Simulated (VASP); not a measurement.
# GaN: electron bands by LDA and TB-mBJ

GaN, hexagonal, space group P6₃mc (No. 186), a = 3.157 Å and c = 5.148 Å. The same cell and path were run with LDA and TB-mBJ in VASP. Each set has its zero at its own valence-band top.

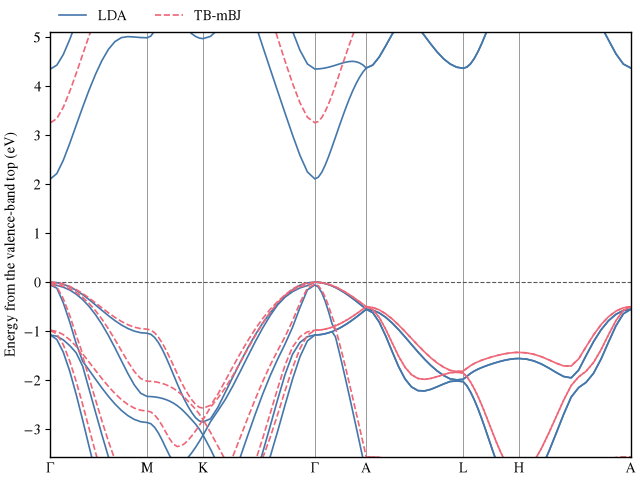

```
functional  gap on the path (eV)  smallest vertical gap (eV)  valence top  conduction bottom
       LDA                  2.11                        2.11            Γ                  Γ
    TB-mBJ                  3.25                        3.25            Γ                  Γ
```

TB-mBJ gives the widest gap on this path, 3.25 eV, and LDA the narrowest, 2.11 eV: 1.14 eV apart. Both band edges stay at the same points.

Values given without a source come from calculations.

What the underlying runs cost (VASP, SCF and bands, GaN, 4 atoms, k-mesh 10×10×5, cutoff 520 eV), all on 4 MPI ranks of AMD EPYC 7R43 (Zen 3), shared host:

| level | wall time |
| --- | --- |
| LDA | 82 s |
| TB-mBJ | 2.6 min |
